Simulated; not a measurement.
Single-point calculation of WS2

System: WS2 (slab, 3 atoms in the cell).
Method: DFT PBE, scalar-relativistic, plane waves, PAW; levels and slopes on a dense k mesh at the converged density, no spin polarisation.

The structure derives from an entry of the Crystallography Open Database. Figures and captions count atoms from 1; the log counts them from 0 in places.

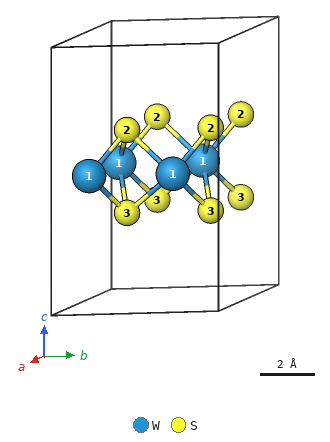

**Figure 1.** The structure (ball-and-stick view of the 2 × 2 repeat of the cell, with the vacuum cut short, seen slightly off an axis; atoms are numbered from 1 in the order of the input).

### Input
```yaml
crystal:
  lattice:
    - [3.15800077, 0.0, 0.0]
    - [-1.57900038, 2.73490889, 0.0]
    - [0.0, 0.0, 16.13035531]
  atoms:
    - { symbol: W, position: [0.66666667, 0.33333333, 0.50116539] }
    - { symbol: S, position: [0.33333333, 0.66666667, 0.59703305] }
    - { symbol: S, position: [0.33333333, 0.66666667, 0.40296695] }
basis:
  ecutwfc: 420
kpoints:
  mp_grid: { grid: [24, 24, 1] }
hamiltonian:
  xc: pbe
scf:
  occupations: { method: gaussian, width: 0.05 }
output:
  forces: true
  eigenvalues: true
  eigenstates:
    nscf_kmesh: { grid: [54, 54, 1] }
    top_band: c6
    de_dk: true
    localisation: true
checkpoint:
  write: ck
  compress: false
  write_wavefunctions: false
  write_every: 100000
```

Machine: 1 thread of AMD EPYC (Zen 5), 64 GiB of memory available, shared host.

Launch command:
```bash
dft run input.yaml --threads 1 --pin off --max-ram 3072MiB --backend cpu --events-out ev --progress --plain --runs-dir out
```

### What the program printed
```
Engine: dft, x86_64-unknown-linux-gnu
Pseudopotentials: kind: paw
Pseudopotential: W, paw, valence charge 14, recommended cutoff 420 eV (normal), W.paw
Pseudopotential: S, paw, valence charge 6, recommended cutoff 420 eV (normal), S.paw
Functional definition: PBE
  parameter kappa = 0.804
  parameter beta = 0.06672455060314922
  exchange = pbe_x(kappa = kappa, mu = beta*pi^2/3)
  correlation = pbe_c(beta = beta)
Crystal: 3 atoms, lattice volume = 139.315 Å³
Basis set: ecut = 420 eV, 2693 PW (Γ), exchange–correlation on 48×48×216 points (8 copies of the dense FFT grid, shifted against one another)
Bands: 17, of which v1, the nominal top of the filled ones, is band 13 counted from 1 (12 counted from 0)
Symmetry: 6 space group operations
Space group: P3m1 (ITA 156), of the structure as read, at distance tolerance 5.2e-5 Å
k-points: 61 of 576 (time reversal used)
Non-local potential: W, projectors of the file, l = 0: 3, l = 1: 2, l = 2: 2, l = 3: 1
Non-local potential: S, projectors of the file, l = 0: 2, l = 1: 2, l = 2: 2
PAW form: soft (Blöchl's): semilocal exchange-correlation on the pseudo side does not see the compensation charge
PAW one-centre angular grid: W, 590 points (default); XC on 64 Gauss nodes
PAW one-centre angular grid: S, 110 points (default); XC on 64 Gauss nodes
Initial density: superposition of atomic densities (neutral atoms: chi_scale 0, normalization atom), corrected by the library's trained network
Initial wavefunctions: pseudopotential atomic-orbital guess
Functional: x = pbe(κ = 0.804, μ = 0.2195149727645171), c = pbe(β = 0.06672455060314922)
SCF iter   1: F=—  HF=-12191.412997 eV  |F-HF|=—  |Δ(HF+E_count)|=         —  Δρ=3.67e-3  dr2=2.52e-2  ethr=1.77e-3  ⟨swp⟩=9.2  Hψ=7366  notcnv=0
preconditioner: auto → none  [insulator: Δε(μ)=1.899 eV  Ē_g=8.796 eV  σ=0.050 eV  W_gap=1.00  n_scr=10 (ndim 8)  ℏωp=13.3 eV  f_vac=0.592  D(μ)=0.00/eV (n_scr^D=0)  ε∞_Penn≈3.3]
SCF iter   2: F=—  HF=-12191.426281 eV  |F-HF|=—  |Δ(HF+E_count)|=   1.33e-2  Δρ=4.02e-3  dr2=7.74e-2  ethr=9.68e-5  ⟨swp⟩=3.8  Hψ=2971  notcnv=0
SCF iter   3: F=—  HF=-12191.415565 eV  |F-HF|=—  |Δ(HF+E_count)|=   1.07e-2  Δρ=1.38e-3  dr2=2.82e-3  ethr=9.68e-5  ⟨swp⟩=3.0  Hψ=1768  notcnv=0
SCF iter   4: F=—  HF=-12191.418939 eV  |F-HF|=—  |Δ(HF+E_count)|=   3.37e-3  Δρ=1.13e-3  dr2=1.49e-2  ethr=1.09e-5  ⟨swp⟩=2.2  Hψ=1807  notcnv=0  recentre
SCF iter   5: F=—  HF=-12191.417217 eV  |F-HF|=—  |Δ(HF+E_count)|=   1.72e-3  Δρ=2.55e-4  dr2=4.58e-5  ethr=1.09e-5  ⟨swp⟩=2.2  Hψ=1469  notcnv=0
SCF iter   6: F=—  HF=-12191.417253 eV  |F-HF|=—  |Δ(HF+E_count)|=   3.59e-5  Δρ=4.79e-5  dr2=4.42e-6  ethr=1.76e-7  ⟨swp⟩=3.1  Hψ=2198  notcnv=0
SCF iter   7: F=—  HF=-12191.417251 eV  |F-HF|=—  |Δ(HF+E_count)|=   1.31e-6  Δρ=1.41e-5  dr2=4.86e-7  ethr=1.70e-8  ⟨swp⟩=2.3  Hψ=1508  notcnv=0
SCF iter   8: F=—  HF=-12191.417253 eV  |F-HF|=—  |Δ(HF+E_count)|=   1.30e-6  Δρ=2.98e-6  dr2=6.89e-9  ethr=1.87e-9  ⟨swp⟩=2.1  Hψ=1567  notcnv=0
SCF iter   9: F=—  HF=-12191.417253 eV  |F-HF|=—  |Δ(HF+E_count)|=   4.42e-8  Δρ=7.26e-7  dr2=4.58e-10  ethr=2.65e-11  ⟨swp⟩=3.2  Hψ=2232  notcnv=0
SCF iter  10: F=—  HF=-12191.417253 eV  |F-HF|=—  |Δ(HF+E_count)|=   5.34e-9  Δρ=1.48e-7  dr2=5.91e-11  ethr=1.76e-12  ⟨swp⟩=2.6  Hψ=1828  notcnv=0
SCF iter  11: F=-12191.417253 eV  HF=-12191.417253 eV  |F-HF|=2.55e-11  |Δ(HF+E_count)|=  1.64e-11  Δρ=4.81e-8  dr2=1.93e-12  ethr=1.00e-12  ⟨swp⟩=9.0  Hψ=6753  notcnv=0
SCF 1 converged in 11 iterations: F = -12191.417253 eV  dr2 = 1.93e-12
  greatest PAW one-centre occupation: 1.000 electrons in one spin orbital (limit 2), on the W atom at site 0 (counted from 0), in its partial waves of l = 0
```

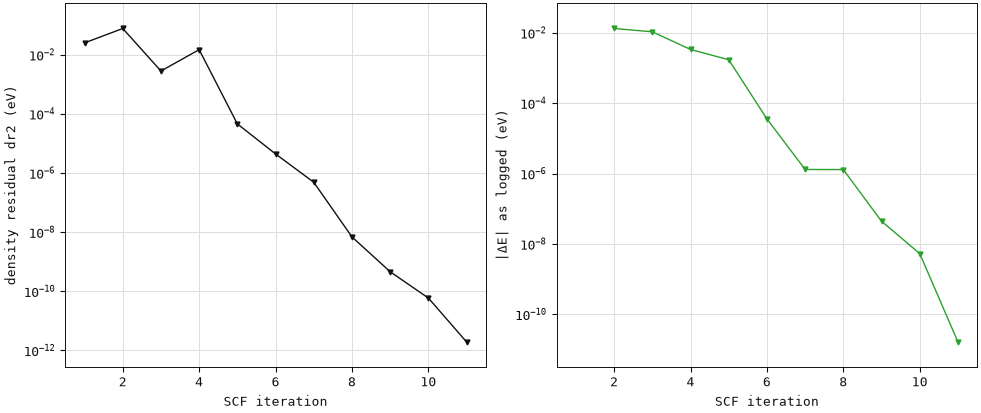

**Figure 2.** Convergence of the self-consistent field: density residual dr2 and size of the energy change against the SCF iteration. The residual falls unevenly and jumps up by a factor of two or more 2 times on the way down.

```
NSCF: frozen V_eff on 271 k-points
SCF converged after 11 iterations
Free energy (F): -12191.417253 eV
Harris-Foulkes:  -12191.417253 eV  (|F-HF|=2.55e-11)
Internal energy: -12191.417253 eV  (E = F + TS)
E sigma→0 (E₀):  -12191.417253 eV
Fermi energy:    1.655341 eV
--- Per-component energies (eV) ---
  E_band       = -455.953592
  E_kinetic    = 667.074105
  E_local      = -11646.080760  (includes V_loc(G=0)·N_el)
  E_nonlocal   = 57.333791
  E_hartree    = 5508.086260
  E_xc         = -462.386431
  E_vxc        = -415.309235  (∫ρ·V_xc dr)
  E_paw        = -9763.182080  (= ΣΔE_a)
  E_vpaw       = -135.143957  (= ΣTr[D̂ρ^β])
  E_aug_tail   = -0.000062  (compensation charges beyond the density's cutoff)
  E_ewald      = 3447.737926
  E_smearing   = -0.000000  (= −TS)
  E_closure    = -0.000000  (closes the sum)
  Σ components = -12191.417253   (vs F -12191.417253, Δ=0.00e0)
--- Forces (eV/Å), atoms counted from 1 ---
  atom   1  W     -0.00000000    -0.00000000    -0.63040047
  atom   2  S      0.00000000     0.00000000     0.65227458
  atom   3  S     -0.00000000     0.00000000    -0.02187398
  max |Σ_I F_I| component: 1.23e-7 eV/Å
--- Band table (eV; the first three rows and the last of 61) ---
  k-point 0: bands = ["-73.1980", "-37.4992", "-37.3226", "-37.3226", "-14.1622", "-12.4818", "-5.7295", "-2.1700", "-2.1700", "-1.4540", "-0.8921", "-0.8921", "0.6283", "3.6417", "3.6417", "3.8527", "3.8527"]
  k-point 1: bands = ["-73.1977", "-37.4980", "-37.3289", "-37.3240", "-14.1324", "-12.4709", "-5.6938", "-2.2504", "-2.1408", "-1.5802", "-0.9407", "-0.8154", "0.6169", "3.5998", "3.6844", "3.7748", "3.8398"]
  k-point 2: bands = ["-73.1967", "-37.4946", "-37.3476", "-37.3284", "-14.0441", "-12.4389", "-5.5891", "-2.4737", "-2.0552", "-1.8464", "-1.0756", "-0.7037", "0.5756", "3.4750", "3.6208", "3.6968", "3.9110"]
  k-point 60: bands = ["-73.1768", "-37.5939", "-37.5576", "-37.4227", "-11.6550", "-11.5254", "-5.1586", "-4.7137", "-3.8392", "-3.2007", "-2.5718", "-1.6899", "0.7065", "2.6042", "4.0630", "4.8324", "6.4098"]
```

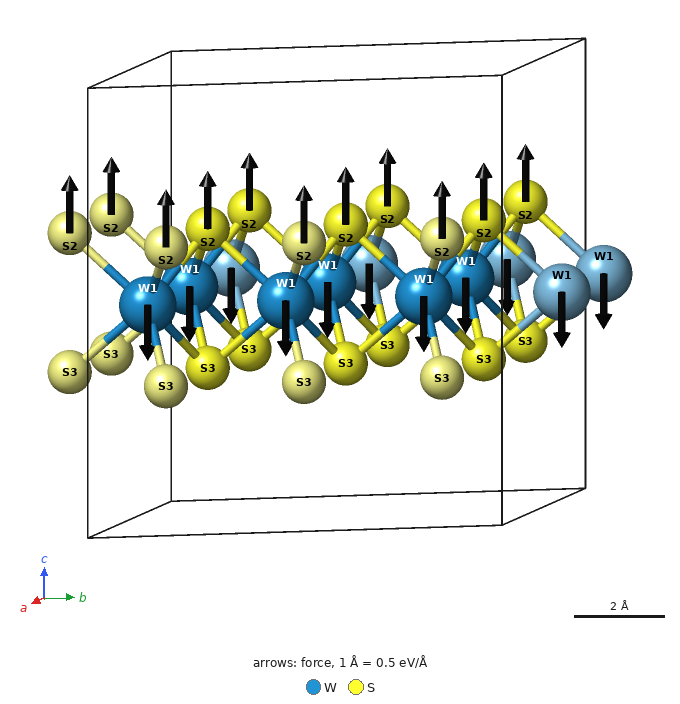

**Figure 3.** Forces on the atoms as black arrows (ball-and-stick view of the 2 × 3 repeat of the cell, with the vacuum cut short, seen slightly off an axis; neighbours outside the cell are drawn fainter; atoms are numbered from 1 in the order of the input); the smallest are left out. The largest act on S2 (0.65 eV/Å); W1 (0.63 eV/Å). The geometry is not a stationary point of this energy.

### Results in brief

```csv
quantity,value
outcome,converged
electrons treated,26
free energy,−12191.4173 eV
Fermi energy,1.655 eV
gap on the k-point mesh,1.90 eV
largest force (length of the vector),0.652 eV/Å
wall time,28 s
peak memory,0.69 GiB
```

### Remarks

Spin–orbit coupling is left out, which matters for W.
